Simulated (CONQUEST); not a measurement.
## Single-point calculation, with input and output: Ag2Pd3

The run: single-point calculation of Ag2Pd3 (slab, 10 atoms in the cell). Method and program: Kohn-Sham DFT of a periodic cell, LDA-GTH, PseudoDojo NC LDA, no spin polarisation (CONQUEST 1.3).

The structure derives from a Materials Project entry.

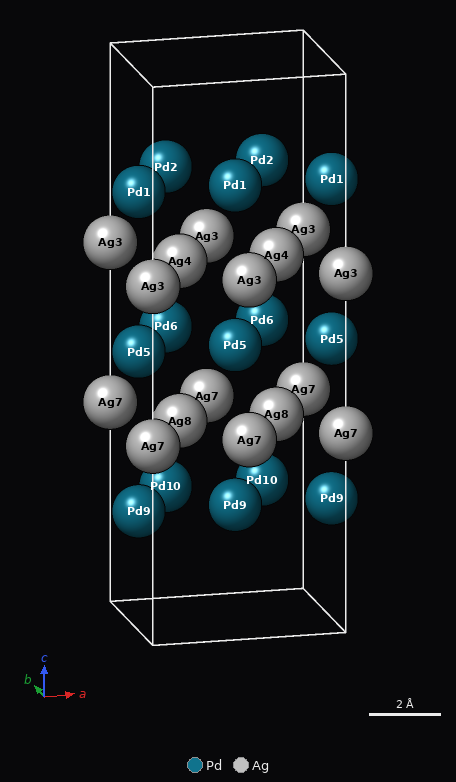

Figure 1. The structure as given in the input (spheres-only view of the 2 × 1 repeat of the cell, with the vacuum cut short, seen slightly off an axis; atoms are numbered from 1 in the order of the input). An atom can appear more than once, as a periodic image.

**Input**
```
IO.Title Ag2Pd3
IO.Coordinates coords.dat
IO.FractionalAtomicCoords F
IO.Iprint 2
IO.Iprint_init 1
General.NumberOfSpecies 2
General.PseudopotentialType hamann
General.DistanceUnits A
General.FunctionalType 2
General.DifferentFunctional T
AtomMove.TypeOfRun static
AtomMove.FullStress T
Grid.GridCutoff 80
DM.SolutionMethod diagon
Diag.MPMesh T
Diag.GammaCentred T
Diag.MPMeshX 8
Diag.MPMeshY 5
Diag.MPMeshZ 1
Diag.kT 0.00367493
minE.SCTolerance 1e-6
Diag.SmearingType 1
Diag.MPOrder 2
SC.MaxIters 100
IO.AtomChargeOutput T
SC.KerkerPreCondition T
SC.KerkerFactor 0.3
SC.LinearMixingFactor 0.3
SC.LateStageReset 10
IO.DumpESPot T
%block ChemicalSpeciesLabel
1 106.420 Pd
2 107.870 Ag
%endblock
```

Run as:
```bash
OMP_NUM_THREADS=1 Conquest
```

**Log**
```
Simulation cell dimensions:     2.8141 A  x     4.8741 A  x    24.3580 A

      Atomic coordinates (A )
         Atom         X         Y         Z  Species
            1    0.0000    3.0703   31.8570        1
            2    2.6589    7.6756   31.8570        1
            3    0.0000    0.0000   27.4360        2
            4    2.6589    4.6054   27.4360        2
            5    0.0000    3.0703   23.0150        1
            6    2.6589    7.6756   23.0150        1
            7    0.0000    0.0000   18.5940        2
            8    2.6589    4.6054   18.5940        2
            9    0.0000    3.0703   14.1729        1
           10    2.6589    7.6756   14.1729        1

         Monkhorst-Pack mesh:   8 x   5 x   1 gamma-centred
        This calculation includes non-local pseudopotentials,
         with a maximum core radius of      7.40404845

    Job title: Ag2Pd3
    Job to be run: static calculation

    Ground state search:
      Support functions represented with PAO basis
      1:1 PAO to SF mapping
      Non-spin-polarised electrons
      Solving for the K matrix using diagonalisation
      Using order  2 Methfessel-Paxton smearing

    Integration grid size:     24 x   40 x  192

    Integration grid spacing:  0.117 A  x 0.122 A  x 0.127 A

    Number of species:  2
    --------------------------------------------------------
    |   #  mass (au)  Charge (e)  SF Rad (A )  NSF  Label  |
    --------------------------------------------------------
    |   1    106.420      18.000        4.060   19  Pd     |
    |   2    107.870      19.000        4.060   19  Ag     |
    --------------------------------------------------------
          SCF tolerance:                 0.00000100
          SCF iterations:               100

    The functional used will be LDA GTH96

           radial cut-off to be used is taken to be max PAO cut-off radius for this species:    7.404048

           greatest ang. mom. for making density from PAOs:  2

           radial cut-off to be used is taken to be max PAO cut-off radius for this species:    7.246516

           greatest ang. mom. for making density from PAOs:  2
    Minimum blocs/proc is     2880. Maximum blocs/proc is     2880
    set_atom_dens: In set_atomic_density, electrons :     184.000000000000
 matrix_size & matrix_size_padH =          190         190

    Screened ion int: energy:   -1176.554724582503 Ha

    new_SC_potl: Starting.  Tolerance:  0.10000E-05

    PulayMixSC: Starting Pulay mixing, A_up =  0.300 A_dn =  0.300
    PulayMixSC: Spin non-polarised calculation.
    PulayMixSC: with Kerker preconditioning, q0 =  0.300
          Harris-Foulkes Energy            :     -1429.766332997459131 Ha
          GroundState Energy (kT --> 0)    :     -1429.766390650356470 Ha
          Free Energy (E-TS)               :     -1429.766409867988841 Ha
          DFT Total Energy                 :     -1429.418635870376420 Ha
          Total number of electrons        :       183.999999999994714
    PulayMixSC: Pulay iteration     1 residual:              0.14299E-02
          Harris-Foulkes Energy            :     -1429.710502462997511 Ha
          GroundState Energy (kT --> 0)    :     -1429.710510276072682 Ha
          Free Energy (E-TS)               :     -1429.710512880430997 Ha
          DFT Total Energy                 :     -1429.541481755660698 Ha
          Total number of electrons        :       184.000048150012304
    PulayMixSC: Pulay iteration     2 residual:              0.98702E-03
          Harris-Foulkes Energy            :     -1429.655501280711860 Ha
          GroundState Energy (kT --> 0)    :     -1429.655549115055464 Ha
          Free Energy (E-TS)               :     -1429.655565059836590 Ha
          DFT Total Energy                 :     -1429.637229279243456 Ha
          Total number of electrons        :       184.000144443573618
    PulayMixSC: Pulay iteration     3 residual:              0.26311E-03
          Harris-Foulkes Energy            :     -1429.653066761095943 Ha
          GroundState Energy (kT --> 0)    :     -1429.653100845432618 Ha
          Free Energy (E-TS)               :     -1429.653112206878177 Ha
          DFT Total Energy                 :     -1429.643130647984208 Ha
          Total number of electrons        :       184.000151081541759
    PulayMixSC: Pulay iteration     4 residual:              0.20184E-03
          Harris-Foulkes Energy            :     -1429.649978917818544 Ha
          GroundState Energy (kT --> 0)    :     -1429.650005914592612 Ha
          Free Energy (E-TS)               :     -1429.650014913517225 Ha
          DFT Total Energy                 :     -1429.647438848098318 Ha
          Total number of electrons        :       184.000154550384906
    PulayMixSC: Pulay iteration     5 residual:              0.85164E-04
          Harris-Foulkes Energy            :     -1429.649638789403753 Ha
          GroundState Energy (kT --> 0)    :     -1429.649662800193482 Ha
          Free Energy (E-TS)               :     -1429.649670803790286 Ha
          DFT Total Energy                 :     -1429.648226010146573 Ha
          Total number of electrons        :       184.000153317284230
    PulayMixSC: Pulay iteration     6 residual:              0.67730E-04
          Harris-Foulkes Energy            :     -1429.649153433718084 Ha
          GroundState Energy (kT --> 0)    :     -1429.649180516967590 Ha
          Free Energy (E-TS)               :     -1429.649189544717274 Ha
          DFT Total Energy                 :     -1429.648511356937206 Ha
          Total number of electrons        :       184.000148160894895
    PulayMixSC: Pulay iteration     7 residual:              0.30104E-04
          Harris-Foulkes Energy            :     -1429.649092324150388 Ha
          GroundState Energy (kT --> 0)    :     -1429.649118038464621 Ha
          Free Energy (E-TS)               :     -1429.649126609902851 Ha
          DFT Total Energy                 :     -1429.648697246329448 Ha
          Total number of electrons        :       184.000148840431166
    PulayMixSC: Pulay iteration     8 residual:              0.23627E-04
          Harris-Foulkes Energy            :     -1429.648998389524195 Ha
          GroundState Energy (kT --> 0)    :     -1429.649021920618907 Ha
          Free Energy (E-TS)               :     -1429.649029764317220 Ha
          DFT Total Energy                 :     -1429.648952473712370 Ha
          Total number of electrons        :       184.000148426639385
    PulayMixSC: Pulay iteration     9 residual:              0.11602E-04
          Harris-Foulkes Energy            :     -1429.648984973429151 Ha
          GroundState Energy (kT --> 0)    :     -1429.649008066243823 Ha
          Free Energy (E-TS)               :     -1429.649015763848638 Ha
          DFT Total Energy                 :     -1429.648996925730899 Ha
          Total number of electrons        :       184.000150293899679
    PulayMixSC: Pulay iteration    10 residual:              0.41733E-05
          Harris-Foulkes Energy            :     -1429.648984427574760 Ha
          GroundState Energy (kT --> 0)    :     -1429.649007528896391 Ha
          Free Energy (E-TS)               :     -1429.649015229337010 Ha
          DFT Total Energy                 :     -1429.648995900817681 Ha
          Total number of electrons        :       184.000150552301221
    PulayMixSC: Pulay iteration    11 residual:              0.33868E-05
          Harris-Foulkes Energy            :     -1429.648984999960476 Ha
          GroundState Energy (kT --> 0)    :     -1429.649007888262076 Ha
          Free Energy (E-TS)               :     -1429.649015517695943 Ha
          DFT Total Energy                 :     -1429.648999206776352 Ha
          Total number of electrons        :       184.000149838371755
    PulayMixSC: Pulay iteration    12 residual:              0.25418E-05
          Harris-Foulkes Energy            :     -1429.648984612705590 Ha
          GroundState Energy (kT --> 0)    :     -1429.649007395001718 Ha
          Free Energy (E-TS)               :     -1429.649014989100351 Ha
          DFT Total Energy                 :     -1429.648999418538551 Ha
          Total number of electrons        :       184.000150213260497
    PulayMixSC: Pulay iteration    13 residual:              0.20314E-05
          Harris-Foulkes Energy            :     -1429.648985130257870 Ha
          GroundState Energy (kT --> 0)    :     -1429.649007853143985 Ha
          Free Energy (E-TS)               :     -1429.649015427439281 Ha
          DFT Total Energy                 :     -1429.648998819066492 Ha
          Total number of electrons        :       184.000148458562336
    PulayMixSC: Pulay iteration    14 residual:              0.11800E-05
          Harris-Foulkes Energy            :     -1429.648985165154272 Ha
          GroundState Energy (kT --> 0)    :     -1429.649007905941062 Ha
          Free Energy (E-TS)               :     -1429.649015486203325 Ha
          DFT Total Energy                 :     -1429.648997911930110 Ha
          Total number of electrons        :       184.000148324678776
    PulayMixSC: Pulay iteration    15 residual:              0.10167E-05
          Harris-Foulkes Energy            :     -1429.648985968039824 Ha
          GroundState Energy (kT --> 0)    :     -1429.649008703912386 Ha
          Free Energy (E-TS)               :     -1429.649016282536422 Ha
          DFT Total Energy                 :     -1429.648998326172659 Ha
          Total number of electrons        :       184.000148171033914
    PulayMixSC: Pulay iteration    16 residual:              0.96323E-06
    PulayMixSC: Reached SCF tolerance of  0.96323E-06 after     16 iterations
      | Number of electrons      =       184.000148
      |* band energy as 2Tr[K.H] =      -227.654816620313483 Ha
      |  screened ion-ion energy =     -1176.554724582503468 Ha
      |  Ha correction           =         7.490913044254071 Ha
      |  XC correction           =       -32.930340868541833 Ha
      | GS Energy with kT -> 0   =     -1429.649008703912386 Ha
      | Free Energy as E-TS      =     -1429.649016282536422 Ha
      |* Harris-Foulkes energy   =     -1429.648985968039824 Ha
      |* DFT total energy        =     -1429.648998326172659 Ha
      |  estimated accuracy      =         0.000012358132835 Ha

    force: Forces on atoms (Ha/A )
    force:  Atom   X              Y              Z
    force:     1   0.0000000118  -0.0005151185  -0.0172976777
    force:     2   0.0000000095  -0.0005151185  -0.0172976777
    force:     3   0.0000000006   0.0002632985   0.0027403153
    force:     4   0.0000000005   0.0002632985   0.0027403153
    force:     5   0.0000000111  -0.0005857975  -0.0000000000
    force:     6   0.0000000088  -0.0005857975   0.0000000000
    force:     7   0.0000000006   0.0002632985  -0.0027403153
    force:     8   0.0000000005   0.0002632985  -0.0027403153
    force:     9   0.0000000102  -0.0005151185   0.0172976777
    force:    10   0.0000000079  -0.0005151185   0.0172976777

    force: Maximum force :        0.01729768(Ha/A ) on atom         1 in z direction
    force: Force Residual:        0.01108558 Ha/A
    force: Total stress:          6.24639310     0.00000032     0.00000001 GPa
                            -0.00000008     6.50246590    -0.00000000
                            -0.00000000    -0.00000000     3.78936880
    force: Average pressure:     -5.51274260 GPa

    force: Finished force
    get_E_and_F: Change in energy during last step of electronic optimisation: -0.80289E-06

    BIBLIOGRAPHY: Please consider citing the following references in the conquest.bib file

    CONQUEST:         Bowler2002pt, Miyazaki2004, Nakata2020
    Basis:            Bowler2019
    DM:               Bowler:2006xr
    Pseudopotentials: Hamann2013, Bowler2019

    Warnings written to file Conquest_warnings; please check
```

**File coords.dat**
```
    2.8140808410     0.0000000000     0.0000000000
    0.0000000000     4.8741309930     0.0000000000
    0.0000000000     0.0000000000    24.3579816200
10
  0.0000000141   1.6247103391  16.8579816313 1 T T T
  1.4070404346   4.0617758356  16.8579816313 1 T T T
  0.0000000000   0.0000000000  14.5184862085 2 T T T
  1.4070404205   2.4370654965  14.5184862085 2 T T T
  0.0000000141   1.6247103391  12.1789908100 1 T T T
  1.4070404346   4.0617758356  12.1789908100 1 T T T
  0.0000000000   0.0000000000   9.8394954115 2 T T T
  1.4070404205   2.4370654965   9.8394954115 2 T T T
  0.0000000141   1.6247103391   7.4999999887 1 T T T
  1.4070404346   4.0617758356   7.4999999887 1 T T T
```

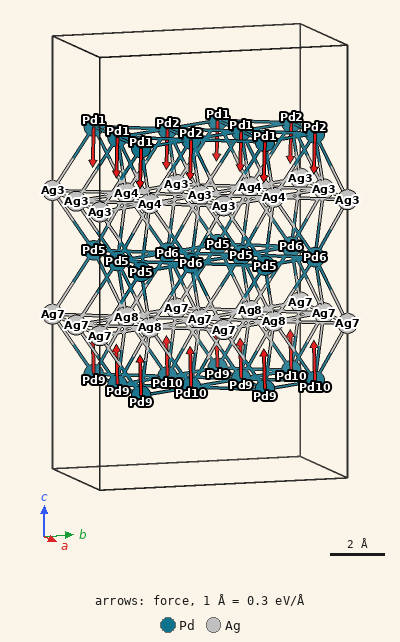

Figure 2. Forces on the atoms as red arrows (ball-and-stick view of the 2 × 2 repeat of the cell, with the vacuum cut short, seen slightly off an axis; atoms are numbered from 1 in the order of the input); the smallest are left out. The largest act on Pd1, Pd2, Pd9, Pd10 (0.47 eV/Å). The geometry is not a stationary point of this energy.

**Key numbers**

- outcome: converged
- electrons treated: 184
- free energy: −38902.7316 eV
- work function: 5.95 eV
- gap on the k-point mesh: none (metallic)
- largest force (length of the vector): 0.471 eV/Å
- hardware: 1 thread of AMD EPYC (Zen 3), 24 GiB of memory available, shared host
- wall time: 2.3 min
- peak memory: 1.2 GiB

**Notes**

Settings chosen away from the usual ones: SC.LateStageReset set to 10. Further notes kept with the run: read_and_write: Functional in input file differs to pseudopotential but proceeding: 2 -1012. Points of doubt noted for this run: atomic basis lowers work function; output prints bohr positions as angstrom.
